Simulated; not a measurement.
**CH4S2Si: single points with varied inputs**

How do the results and run time of CH4S2Si respond when the settings are drawn wide?

Computed with an electronic-structure code, Gaussian basis. Level: the settings change from run to run.

### 1 The relaxed structure

An earlier PBE0-D4 in a triple-zeta def2 set relaxation fixed the geometry.

SMILES `C[SiH]1SS1`, 8 atoms, charge 0, spin multiplicity 1.

Atoms are counted from 1 here; the program's logs count them from 0.

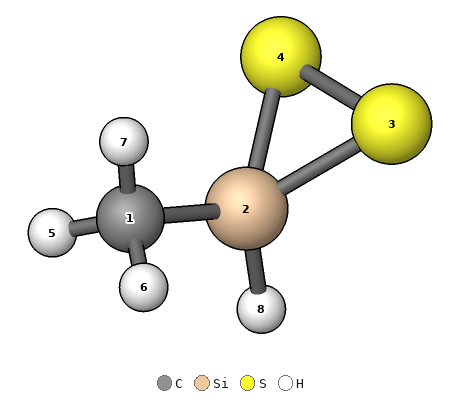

The structure; carbon grey, silicon light orange, sulfur yellow, hydrogen white; atoms are numbered from 1 in the order of the file.

### 2 revPBE0/aug-cc-pVTZ

This run has atoms shaken by 0.03 Å, D4 dispersion, high accuracy.

Contents of in.yaml:

```yaml
crystal:
  periodic: [false, false, false]
  atoms:
    - {symbol: C, position_ang: [-0.518012, 0.881827, -0.326310]}
    - {symbol: Si, position_ang: [0.120063, -0.645636, 0.360615]}
    - {symbol: S, position_ang: [2.144091, -0.855410, 0.911379]}
    - {symbol: S, position_ang: [1.354285, -1.898718, -0.780962]}
    - {symbol: H, position_ang: [-1.403021, 0.756250, -0.969925]}
    - {symbol: H, position_ang: [-0.798281, 1.643642, 0.465823]}
    - {symbol: H, position_ang: [0.193474, 1.349372, -1.018088]}
    - {symbol: H, position_ang: [-0.835817, -1.289889, 1.283874]}
basis:
  gaussian: {orbitals: aug-cc-pVTZ}
hamiltonian: {xc: {name: revPBE0}, dispersion: d4}
accuracy: high
output: {forces: true}
```

Run with:

```
> dft run in.yaml --threads 2 --pin off --events-out ev --progress --plain --max-ram 4352MiB
```

The log of the run:

```text
Functional definition: revPBE0
  name "revPBE0"
  cite "Zhang & Yang, Phys. Rev. Lett. 80, 890 (1998) doi:10.1103/PhysRevLett.80.890"
  cite "Adamo & Barone, J. Chem. Phys. 110, 6158 (1999) doi:10.1063/1.478522"
  cite "Perdew, Burke & Ernzerhof, Phys. Rev. Lett. 77, 3865 (1996) doi:10.1103/PhysRevLett.77.3865"
  parameter a = 0.25
  parameter kappa = 1.245
  parameter beta = 0.06672455060314922
  exchange = (1 - a)*pbe_x(kappa = kappa, mu = beta*pi^2/3) + a*exact_x
  correlation = pbe_c(beta = beta)
4308 factors; integrals over basis functions are off by at most 3.4e-9 eV
mean field evaluation 1: about -30642.0904 eV, gradient 5.0e1 eV
mean field evaluation 2: about -30639.9085 eV, gradient 5.4e1 eV
mean field evaluation 4: about -30647.8322 eV, gradient 3.3e0 eV
mean field evaluation 8: about -30648.0902 eV, gradient 6.1e-1 eV
mean field evaluation 16: about -30648.0912 eV, gradient 9.9e-5 eV
mean field -30648.09119556 eV, -1126.2965774145 hartree, gradient 6.6e-8 eV, S^2 0.000000; 0 other end points of the search recorded, 0 dependent functions left out
the calculation of the forces begins
reference -30648.09120158 eV, -1126.2965776358 hartree; 28, 28 occupied and 260, 260 virtual orbitals, 4308 factors
Total energy: -30648.63538211 eV, -1126.3165759014 hartree
Atom 0 at    -0.518012     0.881827    -0.326310 Å, force    -0.821818     2.382546    -0.575285 eV/Å
Atom 1 at     0.120063    -0.645636     0.360615 Å, force     0.144542    -0.955161     0.685445 eV/Å
Atom 2 at     2.144091    -0.855410     0.911379 Å, force     0.217230     0.246334     0.263636 eV/Å
Atom 3 at     1.354285    -1.898718    -0.780962 Å, force    -0.038638    -0.322502    -0.410355 eV/Å
Atom 4 at    -1.403021     0.756250    -0.969925 Å, force    -0.012416    -0.300647     0.418887 eV/Å
Atom 5 at    -0.798281     1.643642     0.465823 Å, force     0.358248    -0.882100    -0.776891 eV/Å
Atom 6 at     0.193474     1.349372    -1.018088 Å, force     0.200546    -0.027430     0.358938 eV/Å
Atom 7 at    -0.835817    -1.289889     1.283874 Å, force    -0.047693    -0.141041     0.035625 eV/Å
Dipole moment:    -0.498974     0.386891    -0.032539 e Å
```

It took 48 s on 2 threads of Arm Neoverse V2, shared host; peak memory 2.5 GiB.

Largest force 2.585 eV/Å, dipole 3.04 D.

### 3 wB97M-V/def2-TZVP

Contents of in.yaml:

```yaml
crystal:
  periodic: [false, false, false]
  atoms:
    - {symbol: C, position_ang: [-0.547533, 0.915155, -0.363138]}
    - {symbol: Si, position_ang: [0.093761, -0.650446, 0.385000]}
    - {symbol: S, position_ang: [2.118315, -0.792234, 0.922870]}
    - {symbol: S, position_ang: [1.339740, -1.908123, -0.743815]}
    - {symbol: H, position_ang: [-1.450138, 0.715181, -0.946259]}
    - {symbol: H, position_ang: [-0.801997, 1.633474, 0.420447]}
    - {symbol: H, position_ang: [0.209482, 1.352008, -1.015494]}
    - {symbol: H, position_ang: [-0.869429, -1.322014, 1.284688]}
basis:
  gaussian: {orbitals: def2-TZVP}
hamiltonian: {xc: {name: wB97M-V}}
output: {forces: true}
```

The command is unchanged.

The log of the run:

```text
Functional definition: wB97M-V
  name "wB97M-V"
  cite "Mardirossian & Head-Gordon, J. Chem. Phys. 144, 214110 (2016) doi:10.1063/1.4952647"
  cite "Becke, J. Chem. Phys. 107, 8554 (1997) doi:10.1063/1.475007"
  cite "Vydrov & Van Voorhis, J. Chem. Phys. 133, 244103 (2010) doi:10.1063/1.3521275"
  # Of w^i u^j: cxij and so on, Table III.
  parameter omega = 0.3/bohr
  parameter cx = 0.15
  parameter cx01 = 1.007
  parameter cx10 = 0.259
  parameter css00 = 0.443
  parameter css04 = -1.437
  parameter css10 = -4.535
  parameter css20 = -3.390
  parameter css43 = 4.278
  parameter cos00 = 1.000
  parameter cos10 = 1.358
  parameter cos20 = 2.924
  parameter cos21 = -8.812
  parameter cos60 = -1.390
  parameter cos61 = 9.142
  parameter b = 6.0
  parameter c = 0.01
  gx(w, u) = 1 - cx + cx01*u + cx10*w
  gss(w, u) = css00 + css04*u^4 + css10*w + css20*w^2 + css43*w^4*u^3
  gos(w, u) = cos00 + cos10*w + (cos20 + cos21*u)*w^2 + (cos60 + cos61*u)*w^6
  exchange = spin_sum(e_x_unif_sr(omega)*gx(b97_w, b97_u_x)) + cx*exact_x_sr(omega) + exact_x_lr(omega)
  correlation = spin_sum(e_c_pw_mod_same_spin*gss(b97_w, b97_u_same))
      + integral(e_c_pw_mod_opposite_spin*gos(b97_w_opposite, b97_u_opposite)) + vv10(b, c)
1136 factors; their error is unknown
263 factors; integrals over basis functions are off by at most 1.2e-5 eV
mean field evaluation 1: about -30648.0420 eV, gradient 3.6e1 eV
mean field evaluation 2: about -30649.3444 eV, gradient 2.6e1 eV
mean field evaluation 4: about -30650.8667 eV, gradient 7.6e-1 eV
mean field evaluation 8: about -30650.9116 eV, gradient 2.4e-1 eV
mean field evaluation 16: about -30650.9117 eV, gradient 7.9e-5 eV
mean field -30650.91171541 eV, -1126.4002296070 hartree, gradient 7.9e-5 eV, S^2 0.000000; 0 other end points of the search recorded, 0 dependent functions left out
the calculation of the forces begins
reference -30650.91176059 eV, -1126.4002312674 hartree; 28, 28 occupied and 138, 138 virtual orbitals, 1136 factors
Total energy: -30650.91176059 eV, -1126.4002312674 hartree
Atom 0 at    -0.547533     0.915155    -0.363138 Å, force    -0.008518     0.000011     0.004299 eV/Å
Atom 1 at     0.093761    -0.650446     0.385000 Å, force    -0.116476    -0.055300     0.091571 eV/Å
Atom 2 at     2.118315    -0.792234     0.922870 Å, force     0.042741     0.066610     0.088227 eV/Å
Atom 3 at     1.339740    -1.908123    -0.743815 Å, force    -0.043846    -0.056260    -0.094722 eV/Å
Atom 4 at    -1.450138     0.715181    -0.946259 Å, force     0.046014     0.014210     0.026974 eV/Å
Atom 5 at    -0.801997     1.633474     0.420447 Å, force     0.012201    -0.032923    -0.042658 eV/Å
Atom 6 at     0.209482     1.352008    -1.015494 Å, force    -0.033850    -0.019145     0.029278 eV/Å
Atom 7 at    -0.869429    -1.322014     1.284688 Å, force     0.101733     0.082796    -0.102969 eV/Å
Dipole moment:    -0.488342     0.352769    -0.007991 e Å
```

Wall time 11 s (2 threads of Arm Neoverse V2, shared host); peak memory 0.52 GiB.

Largest force 0.167 eV/Å, dipole 2.89 D.

### 4 PBE0/6-31G

This run has atoms shaken by 0.15 Å, density fitting with def2-universal-jkfit, D3(BJ) dispersion.

Contents of in.yaml:

```yaml
crystal:
  periodic: [false, false, false]
  atoms:
    - {symbol: C, position_ang: [-0.727934, 1.043003, -0.382752]}
    - {symbol: Si, position_ang: [0.131501, -0.767875, 0.304629]}
    - {symbol: S, position_ang: [2.095361, -1.258533, 0.821926]}
    - {symbol: S, position_ang: [1.055817, -1.839672, -0.446278]}
    - {symbol: H, position_ang: [-1.607546, 0.668102, -1.187686]}
    - {symbol: H, position_ang: [-0.832951, 1.514920, 0.812250]}
    - {symbol: H, position_ang: [0.156710, 1.605244, -1.009650]}
    - {symbol: H, position_ang: [-0.599418, -1.346062, 1.299090]}
basis:
  gaussian: {orbitals: 6-31G, fitting: {mean_field: def2-universal-jkfit}}
hamiltonian: {xc: {name: PBE0}, dispersion: d3bj}
output: {forces: true}
```

Same command.

The log of the run:

```text
Functional definition: PBE0
  name "PBE0"
  cite "Adamo & Barone, J. Chem. Phys. 110, 6158 (1999) doi:10.1063/1.478522"
  cite "Perdew, Burke & Ernzerhof, Phys. Rev. Lett. 77, 3865 (1996) doi:10.1103/PhysRevLett.77.3865"
  parent pbe
  parameter a = 0.25
  parameter kappa = 0.804
  parameter beta = 0.06672455060314922
  exchange = (1 - a)*pbe_x(kappa = kappa, mu = beta*pi^2/3) + a*exact_x
  correlation = pbe_c(beta = beta)
531 factors; integrals over basis functions are off by at most 7.9e-2 eV
mean field evaluation 1: about -30619.8859 eV, gradient 2.8e1 eV
mean field evaluation 2: about -30618.5216 eV, gradient 3.5e1 eV
mean field evaluation 4: about -30622.1420 eV, gradient 1.0e0 eV
mean field evaluation 8: about -30622.1443 eV, gradient 1.2e-2 eV
mean field -30622.14427519 eV, -1125.3430456785 hartree, gradient 4.4e-5 eV, S^2 0.000000; 0 other end points of the search recorded, 0 dependent functions left out
the calculation of the forces begins
reference -30622.14429836 eV, -1125.3430465299 hartree; 28, 28 occupied and 28, 28 virtual orbitals, 531 factors
Total energy: -30622.35044659 eV, -1125.3506223377 hartree
Atom 0 at    -0.727934     1.043003    -0.382752 Å, force     2.172877    -1.266537     0.615462 eV/Å
Atom 1 at     0.131501    -0.767875     0.304629 Å, force   -19.884424    24.160820    11.953954 eV/Å
Atom 2 at     2.095361    -1.258533     0.821926 Å, force    14.165334     6.868835    15.592402 eV/Å
Atom 3 at     1.055817    -1.839672    -0.446278 Å, force     6.736244   -28.642451   -31.113292 eV/Å
Atom 4 at    -1.607546     0.668102    -1.187686 Å, force     1.962126     1.554483     2.866523 eV/Å
Atom 5 at    -0.832951     1.514920     0.812250 Å, force    -0.650674    -0.829730    -4.143994 eV/Å
Atom 6 at     0.156710     1.605244    -1.009650 Å, force    -2.385121    -1.175386     1.710010 eV/Å
Atom 7 at    -0.599418    -1.346062     1.299090 Å, force    -2.116363    -0.670034     2.518935 eV/Å
Dipole moment:    -0.582210     0.343075    -0.126105 e Å
```

Run time: 0.8 s. Hardware: 2 threads of Arm Neoverse V2, shared host.

Largest force 42.823 eV/Å, dipole 3.30 D.

### 5 MP2/aug-cc-pVTZ

This run has multiplicity 3, restricted open-shell orbitals, atoms shaken by 0.08 Å, relativity set to scalar.

Contents of in.yaml:

```yaml
crystal:
  periodic: [false, false, false]
  atoms:
    - {symbol: C, position_ang: [-0.448193, 0.840826, -0.352122]}
    - {symbol: Si, position_ang: [0.058657, -0.615532, 0.465466]}
    - {symbol: S, position_ang: [2.146715, -0.949164, 1.090815]}
    - {symbol: S, position_ang: [1.328447, -1.775996, -0.784951]}
    - {symbol: H, position_ang: [-1.634884, 0.581611, -0.994324]}
    - {symbol: H, position_ang: [-0.744670, 1.638298, 0.405680]}
    - {symbol: H, position_ang: [0.189553, 1.396178, -0.939131]}
    - {symbol: H, position_ang: [-0.898474, -1.276181, 1.210053]}
basis:
  gaussian: {orbitals: aug-cc-pVTZ}
magnetization: {spin_polarized: false, initial_magnetization: 2}
hamiltonian: {xc: {name: HF}, pseudopotentials: {relativity: scalar}}
correlation: {method: mp2}
output: {forces: true}
```

The command is unchanged.

The log of the run:

```text
Functional definition: HF
  name "HF"
  cite "Fock, Z. Phys. 61, 126 (1930) doi:10.1007/BF01340294"
  parent pbe
  exchange = exact_x
  correlation = 0
1612 factors; integrals over basis functions are off by at most 8.0e-4 eV
mean field evaluation 1: about -30654.8938 eV, gradient 2.6e1 eV
mean field evaluation 2: about -30654.9107 eV, gradient 2.6e1 eV
mean field evaluation 4: about -30657.0777 eV, gradient 2.7e0 eV
mean field evaluation 8: about -30657.1166 eV, gradient 1.4e-1 eV
mean field evaluation 16: about -30657.0249 eV, gradient 2.4e0 eV
mean field evaluation 32: about -30657.1257 eV, gradient 2.5e-2 eV
mean field evaluation 64: about -30657.1167 eV, gradient 4.3e-2 eV
mean field -30657.13419618 eV, -1126.6289015577 hartree, gradient 4.1e-6 eV, S^2 2.000000; 7 other end points of the search recorded, 0 dependent functions left out
mean field evaluation 96: about -30656.5352 eV, gradient 6.4e0 eV
16 core orbitals not correlated: weight in the atoms' cores, before any rotation towards them, 1.000 or more for the frozen orbitals, at most 0.000 for the correlated occupied ones
reference -30657.13419618 eV, -1126.6289015577 hartree; 13, 11 occupied and 259, 261 virtual orbitals, 1612 factors
second order -17.80130986 eV of doubles, -0.18636574 eV of singles
the calculation of the forces begins
Total energy: -30675.12187178 eV, -1127.2899364436 hartree
Relativity: scalar
Atom 0 at    -0.448193     0.840826    -0.352122 Å, force    -6.335530     2.268263     0.298691 eV/Å
Atom 1 at     0.058657    -0.615532     0.465466 Å, force     3.484607    -2.400378    -2.036785 eV/Å
Atom 2 at     2.146715    -0.949164     1.090815 Å, force     0.077255     0.928010     1.402945 eV/Å
Atom 3 at     1.328447    -1.775996    -0.784951 Å, force    -1.163210    -0.372220    -0.554000 eV/Å
Atom 4 at    -1.634884     0.581611    -0.994324 Å, force     3.991309     0.780162     1.966792 eV/Å
Atom 5 at    -0.744670     1.638298     0.405680 Å, force    -0.170615    -0.949787    -0.617010 eV/Å
Atom 6 at     0.189553     1.396178    -0.939131 Å, force     1.537515     0.480334    -1.867400 eV/Å
Atom 7 at    -0.898474    -1.276181     1.210053 Å, force    -1.421330    -0.734383     1.406769 eV/Å
Dipole moment:    -0.460887     0.550044     0.303711 e Å
```

Run time: 1.7 min. Hardware: 2 threads of Arm Neoverse V2, shared host; peak memory 1.2 GiB.

Largest force 6.736 eV/Å, dipole 3.74 D.

(Continued in part 2 of 2.)
